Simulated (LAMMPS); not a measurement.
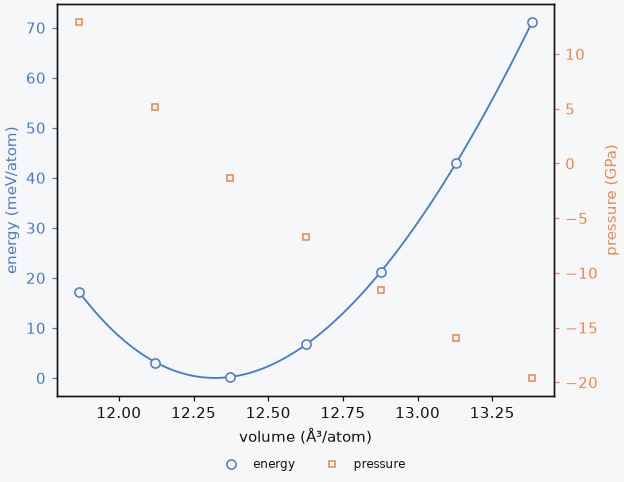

The plot gives the computed energy and pressure against volume for SiO₂, space group P3_121 (No. 152).

Cell as given: a = 4.915 Å, b = 4.915 Å, c = 5.431 Å, α = 90.00°, β = 90.00°, γ = 120.00°; 9 atoms.

Method: interatomic potential or force field; energies at scaled volumes of the given cell, shape and fractions fixed unless a setting frees them, counted from the fit's minimum, third-order Birch-Murnaghan fit (LAMMPS 22 Jul 2025 update 4).

- method: Vashishta
- potentials: SiO.1990.vashishta

> What equilibrium volume and bulk modulus follow from the curve?

A third-order Birch–Murnaghan fit gives V0 = 12.32 Å³/atom, B0 = 301 GPa and B′ = 5.8.

> How does the pressure vary with volume?

It falls from 12.90 GPa at volume 11.87 Å³/atom to −19.60 GPa at 13.38 Å³/atom, and changes sign near 12.32 Å³/atom.

Limits of the calculation: shape and atomic fractions are frozen while scaling, which makes layered, chain and framework solids too stiff.

Run time: the LAMMPS run behind this needed 0.18 s of wall time on one thread of Intel Xeon 6975P-C (Granite Rapids). Command: `lmp -in in.lammps -log none -nocite`. The host was shared with other jobs.
